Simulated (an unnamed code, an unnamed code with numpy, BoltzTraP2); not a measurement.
# HgI (Moschelite): |S| of holes against n = N_ionised, fitted and tested on a withheld row

The database entry behind the starting cell is an old determination (1927), so it need not match the best structure at ambient conditions.

System: HgI (Moschelite), 2 Hg and 2 I in the cell, space group I4/mmm. Cell as run: a = 6.679, b = 6.679, c = 6.679 Å, angles 139.2, 139.2, 59.0°, 4 atoms. From the study “What limits the mobility in HgI (Moschelite)”.

Method: DFT PBEsol+D3(BJ), scalar-relativistic, plane waves, PAW (unnamed code). Settings shared by all rows: cutoff 420 eV. The relaxation-time mobilities include in-scattering, computed again from the inputs after a first pass without it. The continuum model cannot tell whether a carrier traps itself on a few atoms, as holes do in many halides and oxides. Two models stand side by side: the polaron model dresses the carrier and counts polar modes alone, while the relaxation-time model keeps the bare mass and adds acoustic and impurity scattering, so their mobilities need not agree. Hellwarth's formula also reads low where kT is well under the phonon energy, by about 3kT/2ħω. These are closed-form models on parabolic, isotropic bands, good for trends.

Parabolic valleys; elastic rates added, polar scattering with in-scattering (Rode's ladder).

The table, with one value held back:

```tsv
n = N_ionised (cm⁻³)	|S| of holes (μV/K)
1.000e15	1143
1.000e16	944
1.000e17	747
1.000e18	?
1.000e19	358
1.000e20	170
```

Q: Fit the rows given and predict the |S| of holes at n = N_ionised = 1.000e18 cm⁻³.

**Law.** For a non-degenerate semiconductor the Seebeck coefficient moves by (k/e) ln 10 = 198 μV/K for each decade of carriers, a straight line in log10 n. Only rows with |S| over 200 μV/K (a picked bound, near the onset of degeneracy) and past any maximum of |S| are used. In symbols, S = c0 + c1 log10 n, with |S| of holes in μV/K.

**Fit.** Least squares on 4 rows: the means are 16.75 for log10 n and 798 for the value; the sums about the means are Sxx = 8.75 and Sxy = -1716. So c1 = Sxy/Sxx = -196.11 and c0 = 798 − c1 × 16.75 = 4082.91.

```tsv
n = N_ionised (cm⁻³)	log10 n	computed	fit	computed − fit
1.000e15	15	1143	1141.3	1.7
1.000e16	16	944	945.1	-1.1
1.000e17	17	747	749.0	-2.0
1.000e19	19	358	356.8	1.2
```

The slope is -196 μV/K a decade, 99 % of the non-degenerate 198.

**Prediction.** At n = N_ionised = 1.000e18 cm⁻³, log10 n = 18, so the law predicts 552.9 μV/K. The computed value is 552 μV/K, 0.9 below the prediction (0.2 % of it). The row lies between fitted rows, so this is an interpolation. The miss is smaller than the rms residual of the fit, 1.6.

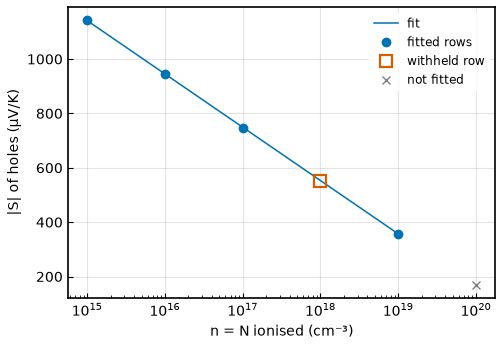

The rows, the fitted law and the withheld row.

Measured cost of this study's runs, whether or not they are used above (PBEsol+D3(BJ), HgI, 4 atoms), all on 2 threads of Intel Xeon Platinum 8375C at 2.90GHz (Ice Lake), shared host:

| program | run | k-mesh | cutoff | dense mesh | runs | wall time |
| --- | --- | --- | --- | --- | --- | --- |
| unnamed code | SCF | 6×6×6 | 420 eV | – | 2 | 2.8 to 4.3 s each |
| unnamed code | cell relaxation | 6×6×6 | 420 eV | – | 1 | 29 s |
| unnamed code | cell relaxation | 8×8×8 | 420 eV | – | 2 | 33 to 42 s each |
| unnamed code | SCF, dense-mesh levels and bands, from a saved state | 8×8×8 | 420 eV | 16×16×16 | 1 | 38 s |
| unnamed code | SCF and states at listed k-points, from a saved state | 8×8×8 | 420 eV | – | 3 | 9.7 to 26 s each |
| BoltzTraP2 | BoltzTraP2 interpolation and integration | – | – | 16×16×16 | 1 | 12 s |
| unnamed code | relaxation of atoms and states at listed k-points | 6×6×6 | 420 eV | – | 6 | 12 to 14 s each |
| unnamed code | DFPT phonons | 8×8×8 | 420 eV | – | 1 | 7.3 min |

[Launcher and loader lines and one remark on files are left out of these logs.]

[Logs are printed without paths, hosts, clocks, repeated set-up lines and the standing remarks that a program may print on its own settings, such as how far it seeks lower states.]

[Hosts, paths, dates, database ids (printed as entryN), source tags and the programs' standing remarks are cut or masked in the printed files.]
